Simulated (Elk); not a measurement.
# SnS₂: absorption of a single sheet

A sheet of SnS₂, a = 3.784 Å in the plane. Its cell was built from a single layer of GeS₂, with all Ge replaced by Sn. The run used PBE in Elk, for independent particles, on a mesh of 15 × 15 × 1 k-points, with Lorentzian lines of 0.20 eV full width, widened afterwards by a Gaussian of 0.33 eV to dampen the ripples of the k-mesh. The curve is for a free sheet in a vacuum, with light falling on it at a right angle.

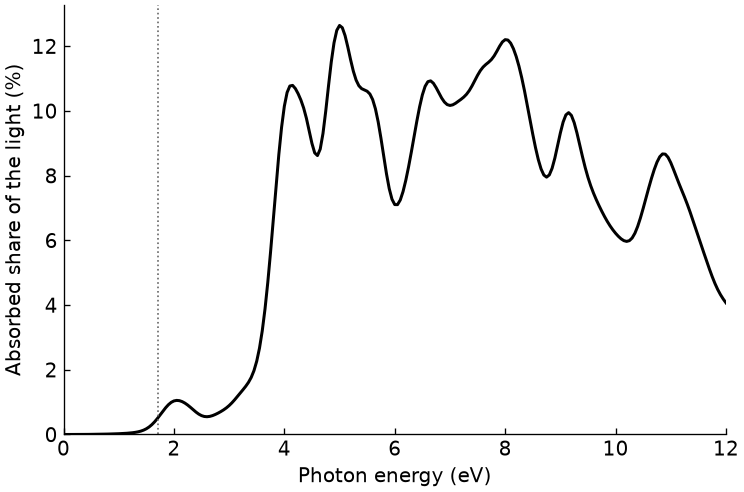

The dotted line marks the smallest vertical gap on the mesh, 1.71 eV. In the range drawn absorption is strongest at 5.0 eV, where the sheet takes up 12.6 % of the light. At 3 eV it absorbs 0.9 %.

Small bumps, above all near the onset, can be left over from the k-mesh. The attraction between electron and hole, which binds excitons especially strongly in sheets, is left out. Local fields are left out too. The smallest gap of all, 1.45 eV on the mesh, is indirect; the weak absorption that sets in there needs phonons and is missing here. PBE as a rule gives too small a gap, which the missing attraction, strong in sheets, offsets in part. Spin–orbit coupling, sizeable for Sn, isn't included. Whether the sheet is stable in this form isn't tested.

Values given without a source come from calculations.

Wall times in the study that this comes from, which may hold more runs than are used here (Elk, PBE, LAPW, SnS2, 3 atoms, k-mesh 15×15×1), all on 4 threads of Arm Neoverse V2, shared host:

| run | wall time |
| --- | --- |
| SCF | 3.5 min |
| independent-particle spectrum | 4 s |

Each time is that of one step. Some steps read the files of earlier runs, which need not all be listed here.
